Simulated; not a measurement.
# The vacancy V_Rb in Rb2Ni3S4 (Fmmm) at charge −1, part 2 of 2

How does the lattice of Rb2Ni3S4 (Fmmm) respond to V_Rb at charge −1, and which states lie at the filling edge? The model is a cell of 36 host atoms with 1 Rb taken out.

Plane-wave PAW DFT, PBEsol; relaxation and single points of a defect supercell at fixed charge in a uniform background.

So far: The starting structure; Relaxation, PBEsol.

## (2) Relaxation, PBEsol (continued)

Level of this step: plane-wave PAW DFT, PBEsol; relaxation of all atoms of a defect supercell at fixed charge in a uniform background.

The steps of the relaxation:

```csv
step,energy less that of the first step (eV),largest force component (eV/Å)
1,0.0000,0.8209
2,-0.2895,0.5127
3,-0.4460,0.0404
4,-0.4477,0.0182
5,-0.4479,0.0022
```

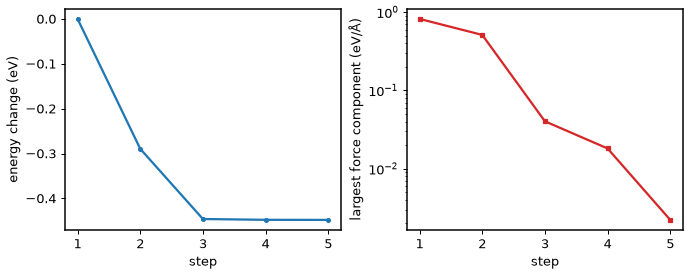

Energy and largest force along the relaxation.

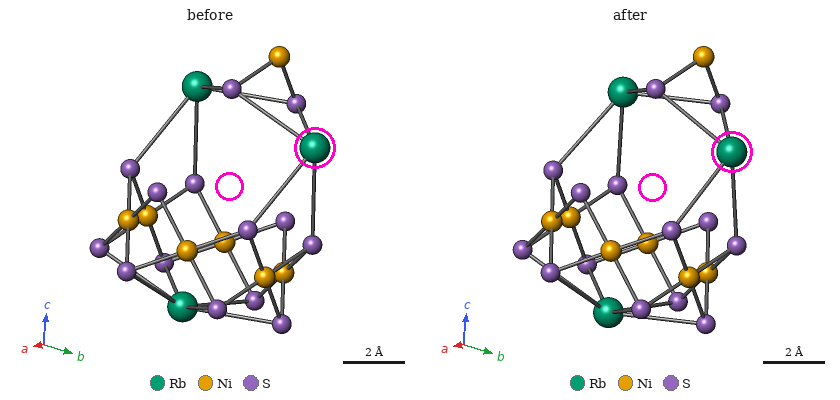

Before and after: the atoms that start within 5 Å of the centre. Rb27, which moves most, is ringed if it is among them. A ring with no atom in it marks the empty centre.

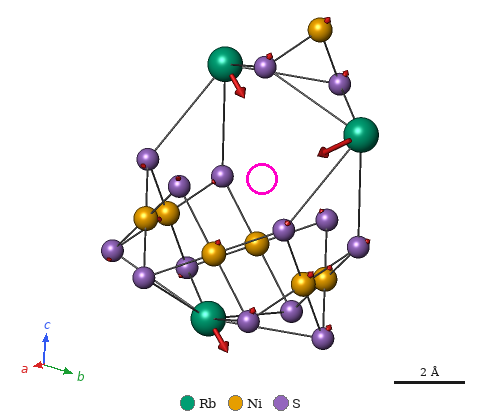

Displacements in the relaxation from the typed sites near the centre, exaggerated, the mean shift taken out; the longest in the cell stands for 0.29 Å. A ring marks the centre wherever it is empty.

The atoms that moved most (Å, from the sites as typed, ahead of the random displacement, the mean shift of all atoms taken out):

```
atom      dx      dy      dz  length
Rb27  -0.218   0.000   0.194   0.291
 Rb1   0.179   0.000   0.097   0.204
Ni29   0.016   0.000  -0.044   0.047
 S17   0.005  -0.005  -0.046   0.046
 S24   0.005   0.005  -0.046   0.046
Ni12   0.000  -0.001  -0.038   0.038
Ni22   0.001   0.001  -0.038   0.038
 S34   0.023   0.021  -0.017   0.035
```

The relaxed structure:

```xyz
35
Lattice="5.8096 9.8528 0.0000 5.8096 -9.8528 0.0000 -2.9048 0.0000 -6.8047" Properties=species:S:1:pos:R:3 pbc="T T T"
Rb    0.1812   -0.0010   -4.5527
Ni   -0.0128   -0.0011    0.0089
Ni    1.4506    2.4512   -0.0076
Ni    1.4504   -2.4533   -0.0079
S     2.8869   -3.2664   -1.4450
S     0.0108   -3.2617   -5.3995
S     2.8870    3.2643   -1.4448
S     0.0111    3.2597   -5.3992
Rb    2.9063   -4.9151   -4.6661
Rb    5.8144   -4.9371   -2.1766
Ni    2.9069   -4.9144   -0.0183
Ni    4.3596   -2.4651   -0.0471
Ni    4.3542   -7.3874    0.0033
S     5.7995   -8.2089   -1.4091
S     2.9025   -8.2069   -5.3720
S     5.8266   -1.6654   -1.4550
S     2.9117   -1.6582   -5.4395
Rb    2.9060    4.9132   -4.6659
Rb    5.8142    4.9354   -2.1766
Ni    2.9068    4.9123   -0.0181
Ni    4.3539    7.3852    0.0032
Ni    4.3598    2.4631   -0.0468
S     5.8267    1.6634   -1.4549
S     2.9120    1.6560   -5.4394
S     5.7992    8.2069   -1.4093
S     2.9023    8.2045   -5.3722
Rb    5.5941   -0.0014   -4.4556
Rb    8.7321   -0.0014   -2.1815
Ni    5.8281   -0.0010   -0.0536
Ni    7.2755    2.4773   -0.0332
Ni    7.2753   -2.4794   -0.0332
S     8.7387   -3.2966   -1.4463
S     5.8033   -3.2941   -5.3789
S     8.7391    3.2942   -1.4462
S     5.8035    3.2922   -5.3790
```

The largest force component ends at 0.0022 eV/Å, within the tolerance of 0.01 eV/Å. The energy fell by 0.45 eV, counted from the randomly displaced start.

Neighbours of the ideal centre at the end:

| atom | distance (Å) |
| --- | --- |
| S7 | 3.343 |
| S5 | 3.345 |
| S14 | 3.431 |
| S25 | 3.432 |
| S23 | 3.436 |
| S16 | 3.437 |
| Rb27 | 3.533 |
| Ni22 | 3.559 |
| Ni12 | 3.561 |
| Ni3 | 3.574 |
| Ni4 | 3.576 |
| Ni29 | 3.606 |

## (3) Single point on the relaxed structure

This run also reports how far each state near the gap is spread.

Contents of qm1.point/input.yaml:

```yaml
crystal:
  checkpoint: "../qm1.relax.run"
  host: checkpoint
total_charge: -1
basis:
  ecutwfc: 420
  xc_grid: 2
hamiltonian:
  xc: pbesol
kpoints:
  mp_grid: { grid: [1, 1, 1] }
scf:
  occupations: { method: fermi_dirac, width: 0.01 }
  max_iter: 100
output:
  forces: true
  eigenvalues: true
  charged_corrections:
    epsilon: [8.51, 8.48, 4.74]
    static_epsilon: [11.03, 10.99, 8.53]
    defect_position: [0.331068, 0.331068, 0.32427]
  eigenstates: { localisation: true }
  populations: true
  band_densities: [{ bands: [v1, v1] }, { bands: [c1, c1] }]
  write_density: true
  write_potential: true
  volumetric_format: npy
checkpoint:
  read: "../qm1.relax.run"
  write: "../qm1.point.run"
  compress: false
  write_wavefunctions: false
  write_every: 100000
```

Started as:

```console
dft run input.yaml --threads 4 --pin off --max-ram 6594MiB --backend cpu --events-out ev --progress --plain --runs-dir out
```

Numbers of over 12 decimals in the logs are rounded to 6 here.

The log of the run:

```text
[...]
crystal.checkpoint: the structure is that of <dir>, a `relax` run, at its step 5: its result, under pbesol at a charge of -1 e; 35 atoms read, 0 with a starting moment; crystal.structure_sha256 for this input is
[...]
Crystal: 35 atoms, lattice volume = 779.007 Å³
Basis set: ecut = 420 eV, 15247 PW (Γ), exchange–correlation on 160×160×100 points (8 copies of the dense FFT grid, shifted against one another)
Bands: 226, of which v1, the nominal top of the filled ones, is band 188 counted from 1 (187 counted from 0)
Symmetry: 1 space group operations
[...]
k-points: 1
[...]
Stability of the state it starts from, as read at its close in the unpolarized treatment: not read negative (Ritz values of 1 − χ₀K, real part plus size of imaginary part, from 1.1 to 1.3, by its mixing steps under no symmetry)
[...]
iter 1 solved again at ethr=8.12e-12 eV; its pass at ethr=3.10e-3 eV (dr2=3.05e-8 eV) is discarded
[...]
SCF iter   2: F=-106354.874392 eV  HF=-106354.874392 eV  |F-HF|=4.14e-8  |Δ(HF+E_count)|=   2.75e-5  Δρ=3.06e-6  dr2=6.07e-8  ethr=8.12e-12  ⟨swp⟩=8.0  Hψ=1438  notcnv=0
SCF 1 converged in 2 iterations: F = -106354.874392 eV  dr2 = 6.07e-8
[...]
SCF converged after 2 iterations
Free energy (F): -106354.874392 eV
[...]
Internal energy: -106354.874392 eV  (E = F + TS)
E sigma→0 (E₀):  -106354.874392 eV
Fermi energy:    7.537823 eV
[...]
--- Forces (eV/Å), atoms counted from 1 ---
  atom   1  Rb    -0.00037405     0.00006324     0.00031099
  atom   2  Ni     0.00029600     0.00001123     0.00131453
  atom   3  Ni    -0.00018274     0.00000700     0.00067081
  [... 1 atom left out ...]
  atom   5  S     -0.00021523    -0.00018978    -0.00053787
  [... 1 atom left out ...]
  atom   7  S      0.00033951    -0.00019250     0.00042085
  [... 4 atoms left out ...]
  atom  12  Ni     0.00020138     0.00016267     0.00096025
  [... 1 atom left out ...]
  atom  14  S     -0.00080135    -0.00043202    -0.00221332
  [... 1 atom left out ...]
  atom  16  S     -0.00026243     0.00055952    -0.00009563
  [... 5 atoms left out ...]
  atom  22  Ni     0.00004068    -0.00019638    -0.00020812
  atom  23  S     -0.00048310    -0.00059596     0.00036187
  [... 1 atom left out ...]
  atom  25  S     -0.00043450    -0.00020825    -0.00133152
  [... 1 atom left out ...]
  atom  27  Rb    -0.00085212     0.00050946     0.00003683
  [... 8 atoms left out ...]
  max |Σ_I F_I| component: 2.21e-5 eV/Å
[...]
F Makov-Payne    = n/a  (the rows are of the electrons' constant alone; dft place-levels tells what screens the charge)
[...]
--- Band table (eV) ---
[...]
--- Löwdin populations: 35 sites ---
  site symbol       q [e]
     0     Rb      8.2842
     1     Ni     17.5193
     2     Ni     17.5271
  [... 1 atom left out ...]
     4      S      6.4793
  [... 1 atom left out ...]
     6      S      6.4792
  [... 4 atoms left out ...]
    11     Ni     17.5309
  [... 1 atom left out ...]
    13      S      6.4740
  [... 1 atom left out ...]
    15      S      6.4838
  [... 5 atoms left out ...]
    21     Ni     17.5309
    22      S      6.4838
  [... 1 atom left out ...]
    24      S      6.4742
  [... 1 atom left out ...]
    26     Rb      8.2625
  [... 8 atoms left out ...]
  spilling = 0.009568 (of n_electrons = 376.000000)
--- Band densities, each state counted as filled ---
  window                                       electrons  max residual (eV)  cut levels
  bands: [v1, v1]                               2.000000             1.6e-9           0
  bands: [c1, c1]                               2.000000             1.2e-4           0
```

Wall time 4.2 s (4 threads of Arm Neoverse V2, shared host); peak memory 0.85 GiB.

From eigenstates.tsv, first k-point; energies on the run's zero. The participation number counts the atoms that a state is spread over, of 35; bands count from 0.

```csv
spin,band,energy (eV),occupation,participation,largest share on,share
both,182,6.879,2.00,14.5,Ni21,0.14
both,183,6.890,2.00,7.5,Ni29,0.32
both,184,6.891,2.00,14.0,Ni3,0.14
both,185,6.919,2.00,9.7,Ni11,0.20
both,186,6.963,2.00,13.1,Ni3,0.11
both,187,6.982,2.00,7.1,Ni2,0.32
both,188,8.097,0.00,23.4,Ni21,0.07
both,189,8.102,0.00,23.9,Ni21,0.06
both,190,8.210,0.00,24.8,Ni3,0.07
both,191,8.263,0.00,22.4,Ni30,0.07
both,192,8.275,0.00,27.9,Ni3,0.05
```

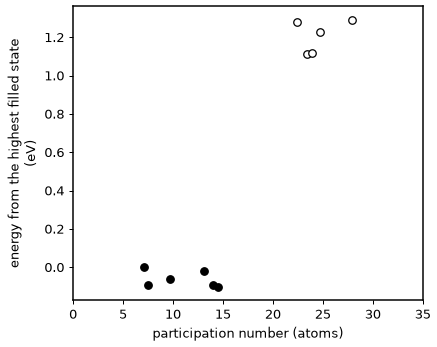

States next to the filling edge at the first k-point: energy against spread. Filled marks are occupied, open marks empty.

Under PBEsol at the zone centre alone, the highest filled state is spread over 7 of 35 atoms, and the lowest empty one, 1.11 eV above it, is spread over 23 of 35 atoms.

Valence electrons by atom (Löwdin), nearest atoms first, with the excess over far atoms of the same element, which can also hold differences between inequivalent host sites (the log counts sites from 0):

```
atom  distance from the centre (Å)  electrons  excess
  S7                          3.34      6.479  -0.048
  S5                          3.34      6.479  -0.048
 S14                          3.43      6.474  -0.053
 S25                          3.43      6.474  -0.053
 S23                          3.44      6.484  -0.043
 S16                          3.44      6.484  -0.043
Rb27                          3.53      8.262  -0.017
Ni22                          3.56     17.531  -0.008
```

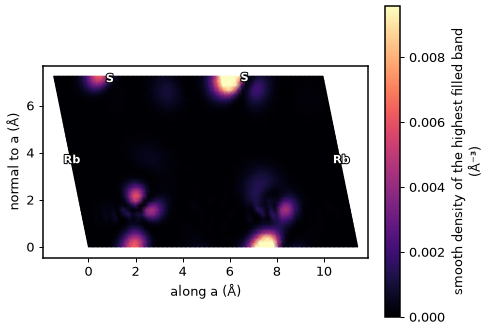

Smooth density of the highest filled band in the ac plane at fractional y = 0.330, through the centre, with atoms of S and Rb within 0.45 Å of it.

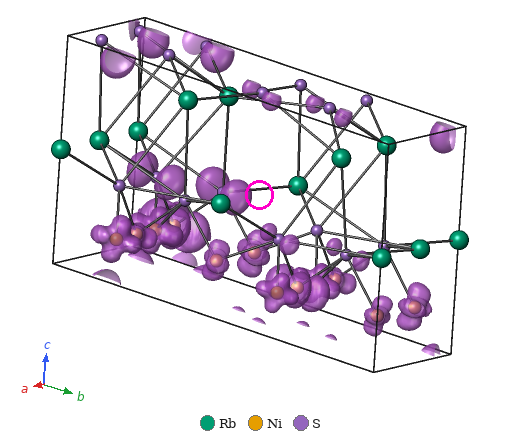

Surface of smooth density of the highest filled band = 0.014 Å⁻³, which holds about 70 % of the integral of its size. A ring marks the centre wherever it is empty.

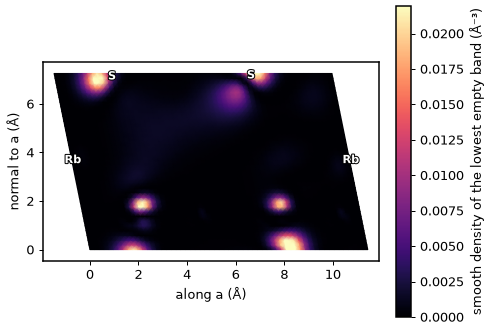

Smooth density of the lowest empty band in the ac plane at fractional y = 0.330, through the centre, with atoms of S and Rb within 0.45 Å of it.

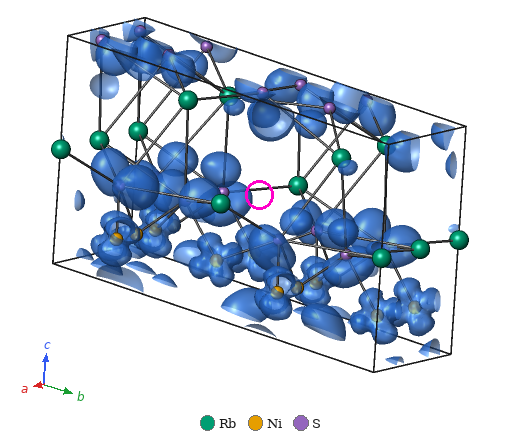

Surface of smooth density of the lowest empty band = 0.0063 Å⁻³, which holds about 70 % of the integral of its size. A ring marks the centre wherever it is empty.

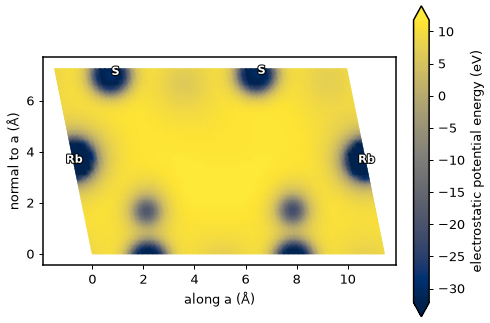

Electrostatic potential energy in the ac plane at fractional y = 0.330, through the centre, with atoms of S and Rb within 0.45 Å of it. With pseudopotentials it is smooth inside the atoms' cores, unlike the true potential.

From the caveats of place-levels on the PBEsol run of this state at the zone centre alone, each cut to its opening words:

- charge −1: how wide its charge is, is not read beside other atoms or cores, and a band state would take no correction
- charge −1: its only k-point is the zone centre, where a defect's energies can be off by tenths of an eV or more
- charge −1: its displacements don't fall off away from the defect: farther atoms stand 0.027 Å off the host's places

## (4) Results

```json
{"charge": "−1", "total moment": "none, the run has no spin polarisation", "energy gained in the first finished relaxation of this state as set up": "0.45 eV, from the randomly displaced start", "largest displacement from the ideal sites": "0.29 Å", "atoms nearest to the centre": "S 3.34, S 3.34, S 3.43, S 3.43, S 3.44, S 3.44 Å", "correction by place-levels, image charge and alignment (PBEsol)": "0.64 eV", "highest filled state at the first k-point": "spread over 7 of 35 atoms", "lowest empty state at the first k-point": "1.11 eV above it, spread over 23 of 35 atoms"}
```

In words: At charge −1 the cell relaxes by 0.45 eV from its start (a figure that depends in part on that start) in its first finished relaxation; after the last one (PBEsol) atoms stand up to 0.29 Å from the ideal sites; at the first k-point the highest filled state is spread over 7 of 35 atoms and the lowest empty one lies 1.11 eV above it. place-levels (PBEsol) holds charge −1 at 0 μB, and puts (0/−1) at 0.05 eV above the valence top, with a gap of 0.69 eV. The energy fell by 0.448 eV from the randomly displaced start; against the sites as typed, Rb27 ends farthest off, by 0.29 Å, once the mean shift is taken out. Limits: sampling at the zone centre alone can move energies of charged and open-shell states by tenths of an eV or more in cells of this size; the images are only 7.4 Å apart; PBEsol makes the gap too small and tends to spread out bound carriers.

[Logs are printed without paths, hosts, clocks, repeated set-up lines and the standing remarks that a program may print on its own settings, such as how far it seeks lower states.]

[Hosts, paths, dates, database ids (printed as entryN), source tags and the programs' standing remarks are cut or masked in the printed files.]

[A defect's name tells the site on which it was built; relaxed atoms can leave that site.]

[For some hosts the program warned that the k-mesh of the response run may be too coarse for force constants and the static dielectric constant; such warnings are not shown here.]
